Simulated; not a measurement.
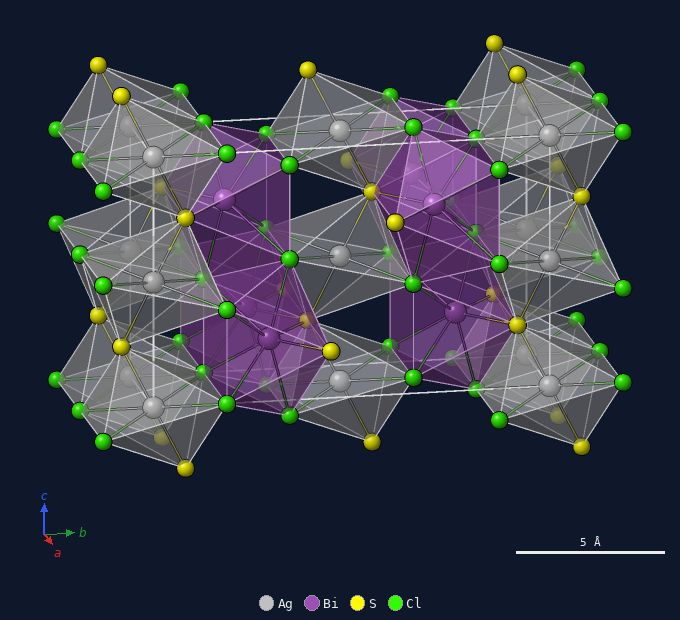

Figure 1. The structure (polyhedral view of the cell 2 times as large as that of the calculation, set on its symmetry axes, seen slightly off an axis; polyhedra are completed across the faces of the cell).

**Run report: AgBiSCl₂, single-point calculation**

The run: single-point calculation of AgBiSCl₂ (Cmcm, 10 atoms in the cell). Method and program: DFT PBE, scalar-relativistic, plane waves, PAW, no spin polarisation.

The structure derives from an entry of the Crystallography Open Database. Figures and captions count atoms from 1; the log counts them from 0 in places.

**What the program printed**
```
Engine: dft, x86_64-unknown-linux-gnu
Pseudopotentials: kind: paw
Pseudopotential: Ag, paw, valence charge 19, recommended cutoff 420 eV (normal), Ag.paw
Pseudopotential: Bi, paw, valence charge 15, recommended cutoff 420 eV (normal), Bi.paw
Pseudopotential: S, paw, valence charge 6, recommended cutoff 420 eV (normal), S.paw
Pseudopotential: Cl, paw, valence charge 7, recommended cutoff 420 eV (normal), Cl.paw
Functional definition: PBE
  parameter kappa = 0.804
  parameter beta = 0.06672455060314922
  exchange = pbe_x(kappa = kappa, mu = beta*pi^2/3)
  correlation = pbe_c(beta = beta)
Crystal: 10 atoms, lattice volume = 240.235 Å³
Basis set: ecut = 420 eV, 4665 PW (Γ), exchange–correlation on 96×96×120 points (8 copies of the dense FFT grid, shifted against one another)
Bands: 65, of which v1, the nominal top of the filled ones, is band 54 counted from 1 (53 counted from 0)
Symmetry: 8 space group operations
Space group: Cmcm (ITA 63), of the structure as read, at distance tolerance 6.2e-5 Å
k-points: 26 of 72
Non-local potential: Ag, projectors of the file, l = 0: 3, l = 1: 2, l = 2: 2, l = 3: 1
Non-local potential: Bi, projectors of the file, l = 0: 2, l = 1: 2, l = 2: 2, l = 3: 2
Non-local potential: S, projectors of the file, l = 0: 2, l = 1: 2, l = 2: 2
Non-local potential: Cl, projectors of the file, l = 0: 2, l = 1: 2, l = 2: 2
PAW form: soft (Blöchl's): semilocal exchange-correlation on the pseudo side does not see the compensation charge
PAW one-centre angular grid: Ag, 590 points (default); XC on 64 Gauss nodes
PAW one-centre angular grid: Bi, 590 points (default); XC on 64 Gauss nodes
PAW one-centre angular grid: S, 110 points (default); XC on 64 Gauss nodes
PAW one-centre angular grid: Cl, 110 points (default); XC on 64 Gauss nodes
Initial density: superposition of atomic densities (neutral atoms: chi_scale 0, normalization atom), corrected by the library's trained network
Initial wavefunctions: pseudopotential atomic-orbital guess
Functional: x = pbe(κ = 0.804, μ = 0.2195149727645171), c = pbe(β = 0.06672455060314922)
SCF iter   1: F=—  HF=-46102.355148 eV  |F-HF|=—  |Δ(HF+E_count)|=         —  Δρ=1.73e-3  dr2=9.30e-3  ethr=1.77e-3  ⟨swp⟩=8.2  Hψ=6779  notcnv=0
preconditioner: auto → Resta (q_TF=auto, 2.388 Å⁻¹)  ε∞=4.0  [insulator: Δε(μ)=1.054 eV  Ē_g=13.167 eV  σ=0.100 eV  W_gap=1.00  n_scr=62 (ndim 8)  ℏωp=23.0 eV  f_vac=0.046  D(μ)=0.00/eV (n_scr^D=0)  ε∞_Penn≈4.0]
SCF iter   2: F=—  HF=-46102.356828 eV  |F-HF|=—  |Δ(HF+E_count)|=   1.68e-3  Δρ=7.44e-4  dr2=8.41e-4  ethr=8.61e-6  ⟨swp⟩=2.1  Hψ=2921  notcnv=0
SCF iter   3: F=—  HF=-46102.357357 eV  |F-HF|=—  |Δ(HF+E_count)|=   5.29e-4  Δρ=3.07e-4  dr2=1.44e-4  ethr=7.79e-7  ⟨swp⟩=2.2  Hψ=2433  notcnv=0
automatic band count: iteration 3 solves 63 bands in place of 65: the levels show a gap, and the empty bands left out lie too high to hold charge; the band table lists the bands solved (type scf.n_extra_bands for more)
SCF iter   4: F=—  HF=-46102.357519 eV  |F-HF|=—  |Δ(HF+E_count)|=   1.62e-4  Δρ=6.36e-5  dr2=9.85e-6  ethr=1.33e-7  ⟨swp⟩=2.0  Hψ=2492  notcnv=0
SCF iter   5: F=—  HF=-46102.357704 eV  |F-HF|=—  |Δ(HF+E_count)|=   1.85e-4  Δρ=2.40e-5  dr2=1.34e-6  ethr=9.12e-9  ⟨swp⟩=2.0  Hψ=2940  notcnv=0
SCF iter   6: F=—  HF=-46102.357705 eV  |F-HF|=—  |Δ(HF+E_count)|=   5.81e-7  Δρ=8.74e-6  dr2=2.09e-7  ethr=1.24e-9  ⟨swp⟩=2.0  Hψ=2940  notcnv=0
SCF iter   7: F=-46102.357705 eV  HF=-46102.357705 eV  |F-HF|=2.05e-8  |Δ(HF+E_count)|=   1.34e-7  Δρ=2.85e-6  dr2=2.14e-8  ethr=9.26e-11  ⟨swp⟩=8.8  Hψ=6060  notcnv=0
SCF 1 converged in 7 iterations: F = -46102.357705 eV  dr2 = 2.14e-8
  greatest PAW one-centre occupation: 1.000 electrons in one spin orbital (limit 2), on the Ag atom at site 0 (counted from 0), in its partial waves of l = 0
SCF converged after 7 iterations
Free energy (F): -46102.357705 eV
Harris-Foulkes:  -46102.357705 eV  (|F-HF|=2.05e-8)
Internal energy: -46102.357705 eV  (E = F + TS)
E sigma→0 (E₀):  -46102.357705 eV
Fermi energy:    7.968679 eV
--- Per-component energies (eV) ---
  E_band       = -1045.998474
  E_kinetic    = 2515.137522
  E_local      = -11108.280014  (includes V_loc(G=0)·N_el)
  E_nonlocal   = 1461.811648
  E_hartree    = 4451.690404
  E_xc         = -1293.968952
  E_vxc        = -1419.108456  (∫ρ·V_xc dr)
  E_paw        = -32971.479158  (= ΣΔE_a)
  E_vpaw       = -1398.945157  (= ΣTr[D̂ρ^β])
  E_aug_tail   = 0.000117  (compensation charges beyond the density's cutoff)
  E_ewald      = -9157.269271
  E_smearing   = -0.000000  (= −TS)
  E_closure    = -0.000000  (closes the sum)
  Σ components = -46102.357705   (vs F -46102.357705, Δ=0.00e0)
--- Forces (eV/Å), atoms counted from 1 ---
  atom   1  Ag     0.00000000    -0.00000000     0.00000000
  atom   2  Ag     0.00000000     0.00000000     0.00000000
  atom   3  Bi     0.00000000    -0.39972201     0.00000000
  atom   4  Bi     0.00000000     0.39972201     0.00000000
  atom   5  S      0.00000000     0.35817404     0.00000000
  atom   6  S      0.00000000    -0.35817404     0.00000000
  atom   7  Cl    -0.00000000    -0.02890222    -0.00488069
  atom   8  Cl     0.00000000     0.02890222    -0.00488069
  atom   9  Cl     0.00000000     0.02890222     0.00488069
  atom  10  Cl    -0.00000000    -0.02890222     0.00488069
  max |Σ_I F_I| component: 4.34e-19 eV/Å
--- Stress (GPa, compression-positive) ---
        2.609241       0.000000       0.000000
        0.000000       2.324813       0.000000
        0.000000       0.000000       0.750011
  P = ⅓ Tr σ = 1.8947 GPa (18.947 kbar)
--- Band table (eV; the first three rows and the last of 26) ---
  k-point 0: bands = ["-82.8307", "-82.8307", "-46.4214", "-46.4210", "-46.3243", "-46.3243", "-46.3016", "-46.3015", "-15.9574", "-15.9564", "-15.9135", "-15.9108", "-15.9098", "-15.9078", "-15.8915", "-15.8910", "-15.8909", "-15.8909", "-8.0814", "-7.5069", "-7.2841", "-7.0379", "-6.1435", "-5.8127", "-2.4171", "-2.1990", "2.2174", "2.7828", "2.7868", "3.0486", "3.3247", "3.5264", "3.9863", "4.1059", "4.1137", "4.1567", "4.1767", "4.4891", "4.6888", "4.7100", "4.7781", "4.8135", "5.0161", "5.0621", "5.0833", "5.1676", "5.2602", "5.3362", "5.5331", "5.7219", "5.7355", "6.0069", "6.4201", "6.7940", "8.6683", "9.5784", "10.2246", "10.2891", "10.5853", "10.9583", "11.1581", "12.3139", "13.1911"]
  k-point 1: bands = ["-82.8307", "-82.8307", "-46.4212", "-46.4212", "-46.3243", "-46.3243", "-46.3016", "-46.3016", "-15.9570", "-15.9570", "-15.9121", "-15.9121", "-15.9088", "-15.9088", "-15.8912", "-15.8912", "-15.8909", "-15.8909", "-7.8457", "-7.8457", "-7.1639", "-7.1639", "-5.9032", "-5.9032", "-2.3323", "-2.3323", "2.3239", "2.3239", "3.1732", "3.1732", "3.3332", "3.3332", "3.5830", "3.5830", "4.2721", "4.2721", "4.4261", "4.4261", "4.7483", "4.7483", "4.9956", "4.9956", "5.1001", "5.1001", "5.1163", "5.1163", "5.2573", "5.2573", "5.8096", "5.8096", "5.9123", "5.9123", "6.5428", "6.5428", "9.3225", "9.3225", "9.8999", "9.8999", "10.6214", "10.6214", "11.2656", "11.2656", "13.5982"]
  k-point 2: bands = ["-82.8307", "-82.8307", "-46.4214", "-46.4210", "-46.3246", "-46.3245", "-46.3016", "-46.3015", "-15.9513", "-15.9499", "-15.9128", "-15.9127", "-15.9111", "-15.9104", "-15.8983", "-15.8979", "-15.8856", "-15.8851", "-7.9693", "-7.4481", "-7.2815", "-7.0452", "-5.9524", "-5.6878", "-2.6208", "-2.3292", "2.2300", "2.6289", "2.9343", "3.0561", "3.2234", "3.3117", "3.6799", "3.8846", "3.9178", "4.0320", "4.1017", "4.2657", "4.3909", "4.5070", "4.6104", "4.7057", "4.7771", "4.8787", "4.9159", "5.2016", "5.3862", "5.4900", "5.5640", "5.7468", "6.0204", "6.1127", "6.7556", "7.1269", "9.4412", "9.6434", "10.0775", "10.2902", "10.3164", "10.4568", "11.9208", "12.4175", "13.6051"]
  k-point 25: bands = ["-82.8307", "-82.8307", "-46.4212", "-46.4212", "-46.3243", "-46.3243", "-46.3016", "-46.3016", "-15.9570", "-15.9570", "-15.9121", "-15.9121", "-15.9088", "-15.9088", "-15.8912", "-15.8912", "-15.8909", "-15.8909", "-7.7959", "-7.7959", "-7.2206", "-7.2206", "-5.9221", "-5.9221", "-2.2905", "-2.2905", "2.1963", "2.1963", "3.3367", "3.3367", "3.7563", "3.7563", "3.8395", "3.8395", "4.1352", "4.1352", "4.1494", "4.1494", "4.3694", "4.3694", "4.6024", "4.6024", "4.7956", "4.7956", "5.1708", "5.1708", "5.6059", "5.6059", "5.8714", "5.8714", "6.0459", "6.0459", "7.0606", "7.0606", "9.1314", "9.1314", "9.4307", "9.4307", "10.4128", "10.4128", "12.1218", "12.1218", "12.9694"]
```

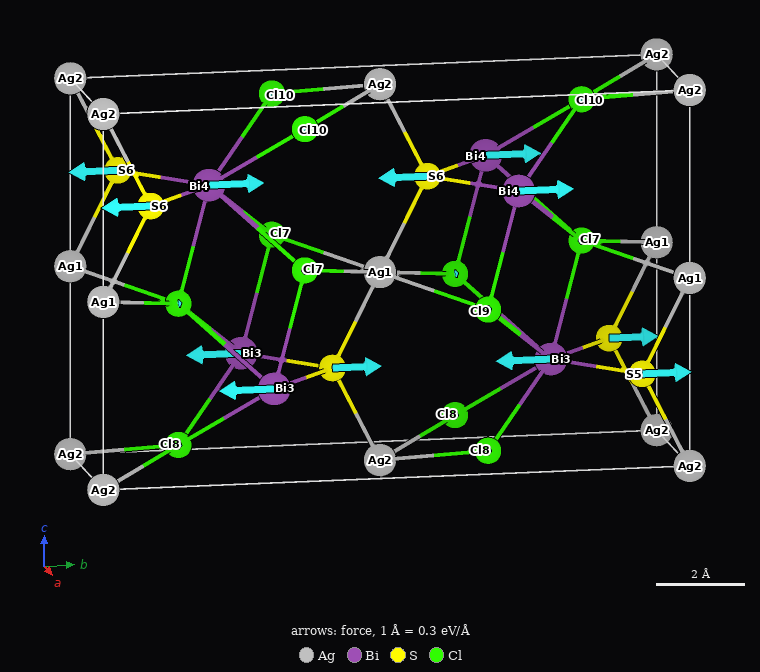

Figure 2. Forces on the atoms as teal arrows (ball-and-stick view of the cell 2 times as large as that of the calculation, set on its symmetry axes, seen slightly off an axis; atoms are numbered from 1 in the order of the input). The largest act on Bi3, Bi4 (0.40 eV/Å); S5, S6 (0.36 eV/Å). The geometry is not a stationary point of this energy.

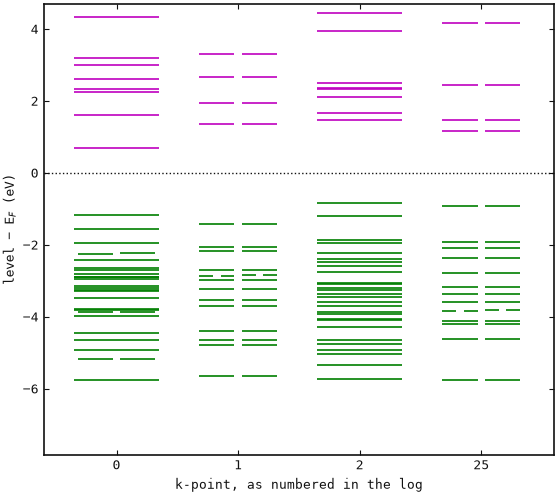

Figure 3. Kohn–Sham levels near the Fermi level (dotted) at the few k-points that the log prints; levels within 0.02 eV of each other stand side by side. Among these points the highest filled and lowest empty levels are 1.54 eV apart; the gap on the full mesh, 1.05 eV, has an edge at a point that isn't printed.

This output came from the following input.

**The input**
```yaml
crystal:
  lattice:
    - [1.9855, -6.856, 0.0]
    - [1.9855, 6.856, 0.0]
    - [0.0, 0.0, 8.824]
  atoms:
    - { symbol: Ag, position: [0.0, 0.0, 0.5] }
    - { symbol: Ag, position: [0.0, 0.0, 0.0] }
    - { symbol: Bi, position: [0.708485, 0.291515, 0.25] }
    - { symbol: Bi, position: [0.291515, 0.708485, 0.75] }
    - { symbol: S, position: [0.08097, 0.91903, 0.25] }
    - { symbol: S, position: [0.91903, 0.08097, 0.75] }
    - { symbol: Cl, position: [0.65622, 0.34378, 0.56215] }
    - { symbol: Cl, position: [0.34378, 0.65622, 0.06215] }
    - { symbol: Cl, position: [0.34378, 0.65622, 0.43785] }
    - { symbol: Cl, position: [0.65622, 0.34378, 0.93785] }
basis:
  ecutwfc: 420
kpoints:
  mp_grid: { grid: [6, 6, 2] }
hamiltonian:
  xc: pbe
scf:
  occupations: { method: gaussian, width: 0.1 }
output:
  forces: true
  stress: true
  eigenvalues: true
```

Launched with:
```bash
dft run input.yaml --threads 4 --pin off --max-ram 10240MiB --backend cpu --events-out ev --progress --plain --runs-dir out
```

**Results in brief**

| quantity | value |
| --- | --- |
| outcome | converged |
| space group (tolerance 0.01 Å) | Cmcm (63) |
| electrons treated | 108 |
| free energy | −46102.3577 eV |
| Fermi energy | 7.969 eV |
| gap on the k-point mesh | 1.05 eV |
| pressure | 1.89 GPa |
| largest force (length of the vector) | 0.400 eV/Å |
| hardware | 4 threads of AMD EPYC (Zen 4), 24 GiB of memory available, shared host |
| wall time | 3.4 s (CPU time 13 s) |
| peak memory | 0.96 GiB |

**Notes**

Spin–orbit coupling is left out, which matters for Bi.
